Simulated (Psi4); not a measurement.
# C3H4 (cyclopropene): PBE/aug-cc-pVDZ

What is the vertical ionisation energy of C3H4 (cyclopropene) at PBE/aug-cc-pVDZ? 

Program for the calculation: Psi4 1.11.

4 further runs of the same task are left out: 4 set aside as unsound or not needed.

**The experiment to reproduce.**

From NIST CCCBDB, for the gas: dipole moment 0.45 D.

How close the calculation comes is told below.

### Step 1. The structure to begin with

C3H4 has 7 atoms, charge 0, and is taken as a singlet. As SMILES, `C1=CC1`. Geometry: relaxed at PBE0-D4/def2-TZVP.

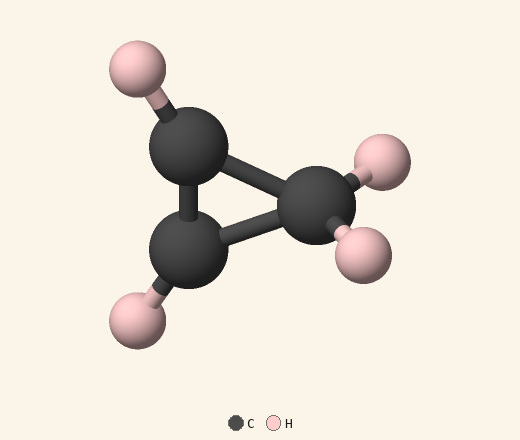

The structure, seen from a chosen angle (carbon dark grey, hydrogen pink).

### Step 2. Energy and gradient at PBE/aug-cc-pVDZ

The input, c3h4.xyz:

```xyz
7
C3H4
C     -0.752090    -0.248530    -0.376670
C      0.214970     0.558440    -0.641260
C      0.341100    -0.196810     0.646440
H     -1.695090    -0.691520    -0.647080
H      0.670660     1.282600    -1.294370
H      0.170440     0.318020     1.592540
H      1.050010    -1.022200     0.720390
```

The input, c3h4.py:

```python
import psi4

psi4.set_memory('1600 MB')
psi4.set_num_threads(1)
psi4.core.set_output_file('run.log', False)

with open('c3h4.xyz') as f:
    atoms = ''.join(f.readlines()[2:])
m = psi4.geometry('0 1\n' + atoms + 'symmetry c1')

psi4.set_options({
    'basis': 'aug-cc-pVDZ',
    'puream': True,
    'e_convergence': 1e-09,
    'd_convergence': 1e-08,
    'scf_type': 'pk',
    'dft_radial_points': 99,
    'dft_spherical_points': 590,
})

e_tot = psi4.gradient("pbe")
print('gradient / Eh bohr^-1')
print(e_tot.np.round(6))
for k, v in sorted(psi4.core.scalar_variables().items()):
    print(f'{k:45s} {v:18.10f}')
```

Command:

```console
$ python c3h4.py
```

run.log:

```text
[...]
  Running in c1 symmetry.
[...]
  Nuclear repulsion =   64.112493711741223
[...]
  Multiplicity = 1
[...]
  Nalpha       = 11
  Nbeta        = 11
[...]
    Number of basis functions: 105
[...]
   @RKS iter   1:  -115.99256964918519    3.62694e-02   8.55308e-03 ADIIS/DIIS
[...]
   @RKS iter  11:  -116.47080821028035   -5.20117e-12   1.93166e-09 DIIS
[...]
    Orbital Energies [Eh]
    ---------------------
    Doubly Occupied:
       1A     -9.912490     2A     -9.911515     3A     -9.905819
       4A     -0.804105     5A     -0.539940     6A     -0.509875
       7A     -0.455371     8A     -0.391894     9A     -0.308858
      10A     -0.262448    11A     -0.223387
[...]
  @RKS Final Energy:  -116.47080821028035
   => Energetics <=
    Nuclear Repulsion Energy =             64.1124937117412230
    One-Electron Energy =                -282.1462261394075313
    Two-Electron Energy =                 119.1271562940350037
    DFT Exchange-Correlation Energy =     -17.5642320766490414
    Empirical Dispersion Energy =           0.0000000000000000
    VV10 Nonlocal Energy =                  0.0000000000000000
    Total Energy =                       -116.4708082102803530
[...]
 Multipole Moments:
 ------------------------------------------------------------------------------------
     Multipole            Electronic (a.u.)      Nuclear  (a.u.)        Total (a.u.)
 ------------------------------------------------------------------------------------
 L = 1.  Multiply by 2.5417464519 to convert [e a0] to [Debye]
 Dipole X            :         -0.4711264            0.3856001           -0.0855263
 Dipole Y            :          0.2718330           -0.2224843            0.0493487
 Dipole Z            :         -0.8928488            0.7307669           -0.1620819
 Magnitude           :                                                    0.1897909
[...]
  -Total Gradient:
     Atom            X                  Y                   Z
    ------   -----------------  -----------------  -----------------
       1        0.020296423519     0.014239534285    -0.001417831516
       2       -0.016480656963    -0.016442428530     0.008650232255
       3       -0.003619904033     0.002090194500    -0.006855891884
       4        0.009256987811     0.004342338632     0.002662856524
       5       -0.004465494380    -0.007106402567     0.006417082568
       6        0.001331348740    -0.004383049793    -0.008519297279
       7       -0.006318404443     0.007259640112    -0.000936581431
[...]
```

Standard output:

```text
gradient / Eh bohr^-1
[[ 0.020296  0.01424  -0.001418]
 [-0.016481 -0.016442  0.00865 ]
 [-0.00362   0.00209  -0.006856]
 [ 0.009257  0.004342  0.002663]
 [-0.004465 -0.007106  0.006417]
 [ 0.001331 -0.004383 -0.008519]
 [-0.006318  0.00726  -0.000937]]
CURRENT ENERGY                                   -116.4708082103
CURRENT REFERENCE ENERGY                         -116.4708082103
DD SOLVATION ENERGY                                 0.0000000000
DFT FUNCTIONAL TOTAL ENERGY                      -116.4708082103
DFT TOTAL ENERGY                                 -116.4708082103
DFT VV10 ENERGY                                     0.0000000000
DFT XC ENERGY                                     -17.5642320766
GRID ELECTRONS ALPHA                               11.0000005576
GRID ELECTRONS BETA                                11.0000005576
GRID ELECTRONS TOTAL                               22.0000011152
NUCLEAR REPULSION ENERGY                           64.1124937117
ONE-ELECTRON ENERGY                              -282.1462261394
PCM POLARIZATION ENERGY                             0.0000000000
PE ENERGY                                           0.0000000000
SCF ITERATION ENERGY                             -116.4708082103
SCF ITERATIONS                                     11.0000000000
SCF TOTAL ENERGY                                 -116.4708082103
TWO-ELECTRON ENERGY                               119.1271562940
XC GRID RADIAL POINTS                              99.0000000000
XC GRID SPHERICAL POINTS                          590.0000000000
XC GRID TOTAL POINTS                           393064.0000000000
```

Wall time 34 s (1 thread of AMD EPYC 7R43 (Zen 3), shared host); peak memory 0.68 GiB.

### Step 3. The doublet cation: a single-point energy at UPBE/aug-cc-pVDZ

The input, run.py:

```python
import psi4

psi4.set_memory('1600 MB')
psi4.set_num_threads(1)
psi4.core.set_output_file('output.dat', False)

mol = psi4.geometry("""
1 2
C     -1.42124412    -0.46965363    -0.71180314
C      0.40623443     1.05529866    -1.21180577
C      0.64458558    -0.37191700     1.22159456
H     -3.20325586    -1.30678341    -1.22280398
H      1.26736372     2.42376273    -2.44600480
H      0.32208492     0.60097070     3.00946444
H      1.98423133    -1.93167804     1.36133980
units au
symmetry c1
no_reorient
no_com
""")

psi4.set_options({
    'basis': 'aug-cc-pVDZ',
    'reference': 'uks',
    'puream': True,
    'e_convergence': 1e-09,
    'd_convergence': 1e-08,
    'scf_type': 'pk',
    'dft_radial_points': 99,
    'dft_spherical_points': 590,
    'maxiter': 100,
})

e_tot, wfn = psi4.energy("PBE", molecule=mol, return_wfn=True)
psi4.oeprop(wfn, "QUADRUPOLE", "DIPOLE", "MAYER_INDICES", title="PBE")
print(f'PBE energy: {e_tot:.10f} Eh')
for k, v in sorted(psi4.core.scalar_variables().items()):
    print(f'{k:45s} {v:18.10f}')
```

Command:

```console
$ python run.py
```

output.dat:

```text
[...]
  Running in c1 symmetry.
[...]
  Nuclear repulsion =   64.112493733963035
[...]
  Multiplicity = 2
[...]
  Nalpha       = 11
  Nbeta        = 10
[...]
    Number of basis functions: 105
[...]
   @UKS iter   1:  -115.87195859254010    1.56880e-01   6.26322e-03 ADIIS/DIIS
[...]
   @UKS iter  12:  -116.11450958890455   -8.01492e-12   1.69466e-09 DIIS
[...]
   @S^2 Observed:                7.519666253E-01
[...]
    Orbital Energies [Eh]
    ---------------------
    Alpha Occupied:
       1A    -10.233534     2A    -10.232565     3A    -10.190714
       4A     -1.118796     5A     -0.833272     6A     -0.788000
       7A     -0.735414     8A     -0.692842     9A     -0.605139
      10A     -0.540082    11A     -0.535156
    Alpha Virtual:
      12A     -0.332250    13A     -0.180323    14A     -0.179803
      15A     -0.162963    16A     -0.143592    17A     -0.137484
      18A     -0.132251    19A     -0.091340    20A     -0.085041
      21A     -0.079134    22A     -0.070931    23A     -0.057481
      24A     -0.049680    25A     -0.041327    26A     -0.027313
[...]
  @UKS Final Energy:  -116.11450958890455
   => Energetics <=
    Nuclear Repulsion Energy =             64.1124937339630350
    One-Electron Energy =                -275.7262781077963609
    Two-Electron Energy =                 112.7547620762650382
    DFT Exchange-Correlation Energy =     -17.2554872913362729
    Empirical Dispersion Energy =           0.0000000000000000
    VV10 Nonlocal Energy =                  0.0000000000000000
    Total Energy =                       -116.1145095889045535
[...]
 Multipole Moments:
 ------------------------------------------------------------------------------------
     Multipole            Electronic (a.u.)      Nuclear  (a.u.)        Total (a.u.)
 ------------------------------------------------------------------------------------
 L = 1.  Multiply by 2.5417464519 to convert [e a0] to [Debye]
 Dipole X            :          1.7240019           -1.8521206           -0.1281187
 Dipole Y            :         -0.9947188            1.0686402            0.0739213
 Dipole Z            :          3.2672808           -3.5100906           -0.2428098
 Magnitude           :                                                    0.2843156
 L = 2.  Multiply by 1.3450342976 to convert [e a0^2] to [Debye ang]
 Quadrupole XX       :        -40.4381258           31.5106826           -8.9274433
 Quadrupole XY       :         -8.0847023            8.7571707            0.6724684
[...]
```

Standard output:

```text
PBE energy: -116.1145095889 Eh
CURRENT ENERGY                                   -116.1145095889
CURRENT REFERENCE ENERGY                         -116.1145095889
DD SOLVATION ENERGY                                 0.0000000000
DFT FUNCTIONAL TOTAL ENERGY                      -116.1145095889
DFT TOTAL ENERGY                                 -116.1145095889
DFT VV10 ENERGY                                     0.0000000000
DFT XC ENERGY                                     -17.2554872913
GRID ELECTRONS ALPHA                               11.0000004128
GRID ELECTRONS BETA                                10.0000005598
GRID ELECTRONS TOTAL                               21.0000009725
NUCLEAR REPULSION ENERGY                           64.1124937340
ONE-ELECTRON ENERGY                              -275.7262781078
PCM POLARIZATION ENERGY                             0.0000000000
PE ENERGY                                           0.0000000000
SCF ITERATION ENERGY                             -116.1145095889
SCF ITERATIONS                                     12.0000000000
SCF TOTAL ENERGY                                 -116.1145095889
TWO-ELECTRON ENERGY                               112.7547620763
XC GRID RADIAL POINTS                              99.0000000000
XC GRID SPHERICAL POINTS                          590.0000000000
XC GRID TOTAL POINTS                           393069.0000000000
```

Run time: 38 s. Hardware: 1 thread of AMD EPYC 7R43 (Zen 3), shared host; peak memory 0.68 GiB.

### Step 4. Summary of results

Level: PBE/aug-cc-pVDZ.

| quantity | value |
| --- | --- |
| singlet C3H4: total energy | -116.47081 Eh |
| singlet C3H4: dipole moment | 0.48 D |
| singlet C3H4: HOMO energy | -6.08 eV |
| singlet C3H4: LUMO energy | -1.04 eV |
| singlet C3H4: HOMO–LUMO gap | 5.04 eV |
| singlet C3H4: largest force on an atom | 1.277 eV/Å |
| doublet cation: total energy | -116.11451 Eh |
| doublet cation: HOMO energy (highest over α and β) | -14.56 eV |
| doublet cation: LUMO energy (lowest over α and β) | -13.35 eV |
| doublet cation: ⟨S²⟩ | 0.752 |
| vertical ionisation energy (to the doublet cation) | 9.695 eV |

**Reading.** The vertical ionisation energy comes to 9.70 eV (224 kcal/mol). The largest force (singlet C3H4) is 1.28 eV/Å: the shape isn't a stationary point for this species at this level. −ε(HOMO) before ionisation, 6.08 eV, is 3.62 eV below this ionisation energy. At PBE/aug-cc-pVDZ: The measured dipole moment is 0.45 D (NIST CCCBDB); the computed value is 0.03 D (7 %) too high.
